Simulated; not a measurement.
**Where V_H (site 1) puts its levels in the gap of MgH2 (Pbcn)**

Aim: at which Fermi levels does V_H (site 1) in MgH2 (Pbcn) change its charge? The model is a cell of 72 host atoms with 1 H taken out.

Program: an electronic-structure code. Level of theory: place-levels on PBEsol runs: charge-transition levels and formation energies with image-charge correction and potential alignment at the atomic sites. Results are calculated unless marked as measured.

### Step 1. Starting point

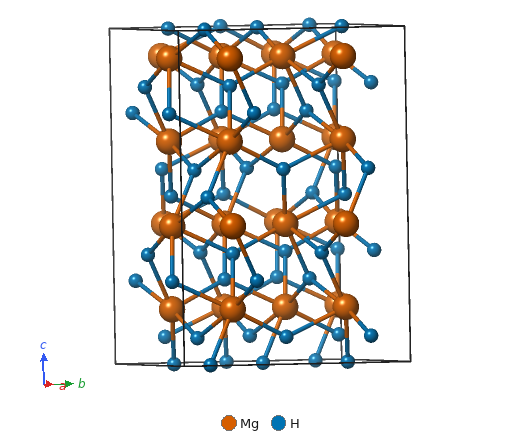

The starting structure, seen slightly off an axis (magnesium orange, hydrogen blue). Some periodic images of atoms are drawn too.

The cell holds 71 atoms: 24 Mg and 47 H. Cell: a = 10.451 Å, b = 7.009 Å, c = 9.789 Å, α = 90.0°, β = 90.0°, γ = 98.6°. It derives from MgH2 (space group Pbcn). Nearest the centre at fractional (0.612, 0.494, 0.461): Mg12 at 1.90 Å, Mg43 at 1.94 Å, Mg2 at 1.99 Å, H58 at 2.48 Å, H34 at 2.65 Å, H14 at 2.70 Å, H49 at 2.70 Å, H21 at 2.70 Å.

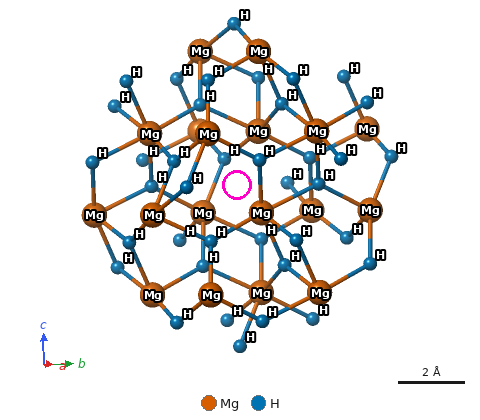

The atoms within 5 Å of the centre. A ring marks the centre wherever it is empty.

Known beforehand: the electronic dielectric constant, (4.23, 4.33, 4.34), and the static one, (11.82, 11.40, 11.83), computed on the host (DFPT, PBEsol).

The cell's shortest repeat is 7.0 Å.

### Step 2. What was run first

A transition level is the Fermi level at which two charge states cost the same, so each charge needs its own total energy, at its own relaxed structure.

Each atom starts 0.08 Å or so off its site in a random direction. Forces are taken at one point at (¼, ¼, ¼). The cell holds 1 electron more than the neutral one, with a uniform background that keeps it neutral on the whole.

One state's input; the others differ in charge, spin, start and seed, and in occupations where the table says so.

Contents of qm1.relax/input.yaml:

```yaml
crystal:
  lattice:
    - [8.95206301, 5.39366889, 0.0]
    - [-4.4760315, 5.39366889, 0.0]
    - [0.0, 0.0, 9.78929046]
  atoms:
    - { symbol: Mg, position: [0.11015604, 0.72031208, 0.375] }
    - { symbol: Mg, position: [0.44348938, 0.38697875, 0.375] }
[... 5 atom lines left out ...]
    - { symbol: Mg, position: [0.55651062, 0.61302125, 0.125] }
[... 2 atom lines left out ...]
    - { symbol: Mg, position: [0.44348938, 0.88697875, 0.375] }
    - { symbol: Mg, position: [0.77682271, 0.55364542, 0.375] }
[... 1 atom line left out ...]
    - { symbol: H, position: [0.54130769, 0.35261951, 0.21055013] }
[... 5 atom lines left out ...]
    - { symbol: H, position: [0.45869232, 0.14738049, 0.46055013] }
    - { symbol: H, position: [0.79202565, 0.81404716, 0.46055013] }
[... 10 atom lines left out ...]
    - { symbol: H, position: [0.72131045, 0.67261675, 0.21055013] }
[... 1 atom line left out ...]
    - { symbol: H, position: [0.45869232, 0.64738049, 0.28944987] }
    - { symbol: H, position: [0.79202565, 0.31404716, 0.28944987] }
[... 4 atom lines left out ...]
    - { symbol: Mg, position: [0.55651062, 0.11302125, 0.625] }
    - { symbol: Mg, position: [0.88984396, 0.77968792, 0.625] }
[... 1 atom line left out ...]
    - { symbol: Mg, position: [0.55651062, 0.61302125, 0.625] }
    - { symbol: Mg, position: [0.88984396, 0.27968792, 0.625] }
[... 4 atom lines left out ...]
    - { symbol: H, position: [0.54130769, 0.35261951, 0.71055013] }
[... 8 atom lines left out ...]
    - { symbol: H, position: [0.38797711, 0.50595008, 0.53944987] }
    - { symbol: H, position: [0.72131045, 0.17261675, 0.53944987] }
[... 4 atom lines left out ...]
    - { symbol: H, position: [0.54130769, 0.85261951, 0.53944987] }
    - { symbol: H, position: [0.87464102, 0.51928618, 0.53944987] }
[... 2 atom lines left out ...]
    - { symbol: H, position: [0.72131045, 0.67261675, 0.71055013] }
[... 2 atom lines left out ...]
    - { symbol: H, position: [0.79202565, 0.31404716, 0.78944987] }
  host:
    repeats: [1, 1, 2]
    atoms:
      - { symbol: Mg, position: [0.11015604, 0.72031208, 0.75] }
      - { symbol: Mg, position: [0.44348938, 0.38697875, 0.75] }
      # ... 34 more atoms of the perfect host
total_charge: -1
basis:
  ecutwfc: 420
  xc_grid: 2
hamiltonian:
  xc: pbesol
kpoints:
  mp_grid: { grid: [1, 1, 1], shift: [0.25, 0.25, 0.25] }
scf:
  occupations: { method: fixed }
  max_iter: 60
output:
  forces: true
  charged_corrections:
    epsilon: [4.23, 4.33, 4.34]
    static_epsilon: [11.82, 11.4, 11.83]
    defect_position: [0.612208, 0.496723, 0.459906]
relax:
  f_tol: 0.02
  max_steps: 80
  random_displacement: { amplitude: 0.08, seed: 202 }
checkpoint:
  write: "../qm1.relax.run"
  compress: false
  write_wavefunctions: true
  write_every: 100000
```

Launch:

```
dft run input.yaml --threads 2 --pin off --max-ram 3768MiB --backend cpu --events-out ev --progress --plain --runs-dir out
```

The run of this state that the levels use, under PBEsol:

Contents of qm1.point/input.yaml:

```yaml
crystal:
  checkpoint: "../qm1.relax.run"
  host: checkpoint
total_charge: -1
basis:
  ecutwfc: 420
  xc_grid: 2
hamiltonian:
  xc: pbesol
kpoints:
  mp_grid: { grid: [1, 1, 1], shift: [0.25, 0.25, 0.25] }
scf:
  occupations: { method: fixed }
  max_iter: 60
output:
  forces: true
  eigenvalues: true
  charged_corrections:
    epsilon: [4.23, 4.33, 4.34]
    static_epsilon: [11.82, 11.4, 11.83]
    defect_position: [0.612208, 0.496723, 0.459906]
  eigenstates: { localisation: true }
  populations: true
  band_densities: [{ bands: [v1, v1] }, { bands: [c1, c1] }]
  write_density: true
  write_potential: true
  volumetric_format: npy
checkpoint:
  read: "../qm1.relax.run"
  write: "../qm1.point.run"
  compress: false
  write_wavefunctions: false
  write_every: 100000
```

Relaxations under PBEsol at one point at (¼, ¼, ¼); times on 2 threads of Arm Neoverse V2, shared host:

```tsv
charge	moment (μB)	occupations	outcome	steps	largest displacement against the far atoms (Å)	time
−1	0	fixed	converged	6	0.30	47 s
0	1	fixed	converged	4	0.04	68 s
+1	0	fixed	converged	4	0.34	35 s
```

Single points under PBEsol at one point at (¼, ¼, ¼); times on 2 threads of Arm Neoverse V2, shared host:

```tsv
charge	moment (μB)	occupations	outcome	time
−1	0	fixed	converged	9.3 s
0	1	fixed	converged	27 s
+1	0	fixed	converged	9.5 s
```

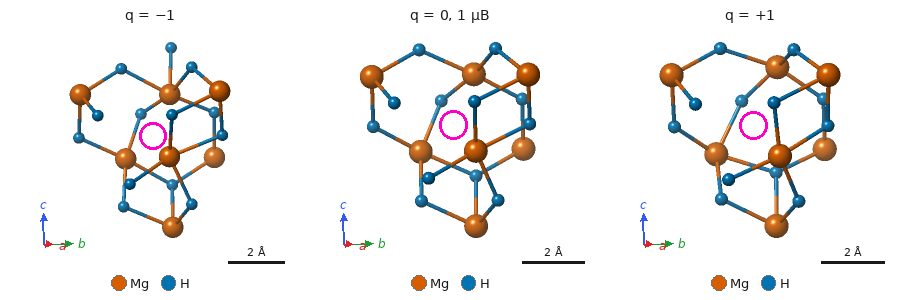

The structures near the centre after relaxation with PBEsol, by charge. A ring marks the centre wherever it is empty.

Distances (Å) from the ideal centre to the nearest atoms after relaxation with PBEsol:

```tsv
charge	moment (μB)	1.	2.	3.	4.	5.	6.
−1	0	Mg 1.61	Mg 1.79	Mg 1.87	H 2.50	H 2.70	H 2.75
0	1	Mg 1.88	Mg 1.95	Mg 2.03	H 2.44	H 2.64	H 2.69
+1	0	Mg 2.24	Mg 2.24	Mg 2.24	H 2.36	H 2.45	H 2.60
```

### Step 3. Levels against the band edges, PBEsol

A charged cell interacts with its images and the background, and its potential has another zero than the host's. place-levels removes the first by a point-charge model, screened by the static dielectric constant since the ions have relaxed around the charge, and the second by comparing potentials at atoms far from the defect.

The host is a run of the defect-free crystal in the same cutoffs, grids and k-points, so that basis and sampling errors cancel in part in the differences. The host is run in a cell of 36 atoms on a matching mesh. Its band edges are searched through the zone by a band path, so the gap is smaller than, or equal to, that on the mesh. Chemical potentials are energies per atom of H (H2 molecule), run with the same functional and cutoff.

Contents of levels.point.yaml:

```yaml
host:
  run: host.point.run
states: [qm1.point.run, q0_M1.point.run, qp1.point.run]
geometry_from:
  qm1.point.run: qm1.relax.run
  q0_M1.point.run: q0_M1.relax.run
  qp1.point.run: qp1.relax.run
  host.point.run: host.relax.run
chemical_potentials:
  H:
    energy: -15.609288
    dataset: "<sha256 of the dataset>"
```

Launch:

```
dft place-levels levels.point.yaml -- --threads 2 --pin off --max-ram 3768MiB
```

Log:

```text
[... repeated set-up lines and file paths are left out, and long positions are rounded to six places ...]
(+1/0) 2.284 eV above the valence edge, 1.113 eV under the conduction edge
(0/-1) 2.744 eV above the valence edge, 0.653 eV under the conduction edge
formation energy of charge +1: -0.934 eV with the Fermi level at the valence edge
formation energy of charge 0: +1.350 eV with the Fermi level at the valence edge
formation energy of charge -1: +4.094 eV with the Fermi level at the valence edge
  edges by pbesol, gap 3.397 eV; the host is sampled to repeats of 12.04 Å
  the defect's cells are sampled to repeats of 12.04 Å, like sampling
  charge +1: -46641.0543 eV with its correction of +0.181 eV, at epsilon [11.82, 11.4, 11.83], aligned at sites: -0.0069 eV, mean over 54 atomic sites at or beyond 3.50 Å from the host's site at [0.6120, 0.4940, 0.4606] by the defect at [0.6122, 0.4967, [...]
  charge 0: +0.000 eV for its dipole among its images, +0.001 omitted
  charge -1: -46631.3535 eV with its correction of +0.211 eV, at epsilon [11.82, 11.4, 11.83], aligned at sites: -0.0235 eV, mean over 54 atomic sites at or beyond 3.50 Å from the host's site at [0.6120, 0.4940, 0.4606] by the defect at [0.6122, 0.4967, [...]
  of states[2] (qp1.point.run): how wide its charge is, is not read beside other atoms or cores, and a band state would take no correction. [...]
  of states[1] (q0_M1.point.run): stability_check_not_made
  of states[0] (qm1.point.run): how wide its charge is, is not read beside other atoms or cores, and a band state would take no correction. [...]
```

Run time: 0.18 s. Hardware: 2 threads of Arm Neoverse V2, shared host.

Levels between the charges placed, in eV above the valence top:

```tsv
	gap (eV)	(+1/0)	(0/−1)
PBEsol	3.40	2.28	2.74
```

Corrections by state:

```tsv
charge	moment (μB)	image terms and alignment (eV)	band filling (eV)	ε used	over the lowest of its charge, as the program ranks them, band filling apart (eV)
+1	0.0	0.181	-	principal values (11.40, 11.82, 11.83)	0.000
0	1.0	0.000	-	-	0.000
−1	0.0	0.211	-	principal values (11.40, 11.82, 11.83)	0.000
```

From the program's caveats on the states, each cut to its opening words:

- charge +1, −1: how wide its charge is, is not read beside other atoms or cores, and a band state would take no correction
- charge +1: its displacements don't fall off away from the defect: farther atoms stand 0.052 Å off the host's places
- charge 0 (1 μB): flagged: stability check not made
- charge −1: its displacements don't fall off away from the defect: farther atoms stand 0.03 Å off the host's places

The host's formation energy from the elements is -0.206 eV per atom; it sets how far the chemical potentials can move.

Limit set by the element alone; other compounds of these elements are not counted. Chemical potentials from the elements' reference states: H 0.00 eV, Mg -0.62 eV. Formation energy by charge state (H-rich; gap 3.40 eV):

```tsv
charge	at valence top (eV)	at conduction bottom (eV)	correction included (eV)
+1	-0.93	2.46	0.18
0	1.35	1.35	0.00
−1	4.09	0.70	0.21
```

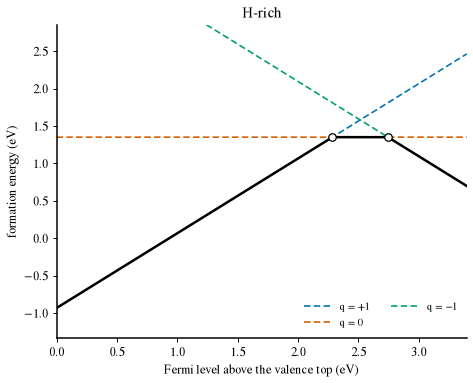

Formation energy against Fermi level; the thick line follows the lowest charge state and circles mark the transition levels.

Limit set by the element alone; other compounds of these elements are not counted. Chemical potentials from the elements' reference states: Mg 0.00 eV, H -0.31 eV. Formation energies (Mg-rich), with the Fermi level at the valence top and at the conduction bottom (gap 3.40 eV):

```tsv
charge	at valence top (eV)	at conduction bottom (eV)	correction included (eV)
+1	-1.24	2.15	0.18
0	1.04	1.04	0.00
−1	3.78	0.39	0.21
```

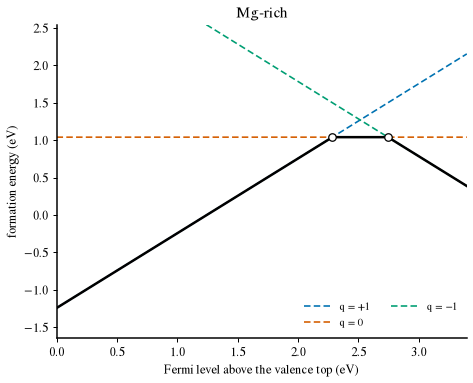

Formation energy against Fermi level; the thick line follows the lowest charge state and circles mark the transition levels.

The charge transition levels (eV, zero at the valence-band top of the host):

```tsv
	conduction bottom	valence top
V_H1	3.40	0.00
```

```tsv
	level	energy (eV)
V_H1	(+1/0)	2.28
V_H1	(0/−1)	2.74
```

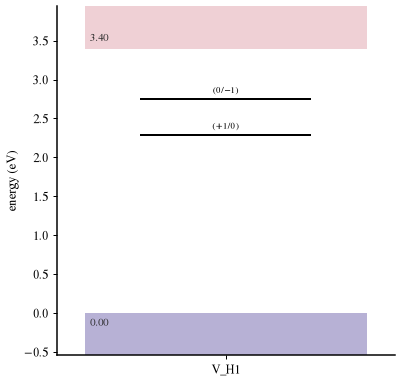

Charge transition levels. Shaded: valence and conduction bands.

### Step 4. What came out

| Quantity | Value |
| --- | --- |
| gap of the host | 3.40 eV (PBEsol) |
| level (plus 1/0) | 2.28 eV above the valence top |
| level (0/minus 1) | 2.74 eV above the valence top |
| lowest of the charges placed, just above the valence top (0.02 eV) | +1 |
| lowest of the charges placed, just below the conduction bottom (0.02 eV) | −1 |
| lowest formation energy at mid-gap of the charges run, H-rich | 0.76 eV |
| lowest formation energy at mid-gap of the charges run, Mg-rich | 0.45 eV |

**Reading.** Of the charges placed (−1, 0 and +1), the lowest changes at 2.28 eV (+1/0) and 2.74 eV (0/−1) above the valence top, in a gap of 3.40 eV. Charges above +1 and below −1 were not placed, so these runs say nothing of levels that involve them. States placed: +1 at 0 μB; 0 at 1 μB; −1 at 0 μB. Other spin states or structures, where not listed, weren't placed. What this leaves open: one k-point off the zone centre stands for the whole zone; the images are only 7.0 Å apart; PBEsol makes the gap too small and tends to spread out bound carriers.

[Logs are printed without paths, hosts, clocks, repeated set-up lines and the standing remarks that a program may print on its own settings, such as how far it seeks lower states.]

[Hosts, paths, dates, database ids (printed as entryN), source tags and the programs' standing remarks are cut or masked in the printed files.]

[Where a table of states has a column of steps, it counts the stored structures, which are thinned; the runs took as many ionic steps or more.]

[A defect's name tells the site on which it was built; relaxed atoms can leave that site.]

[For some hosts the program warned that the k-mesh of the response run may be too coarse for force constants and the static dielectric constant; such warnings are not shown here.]
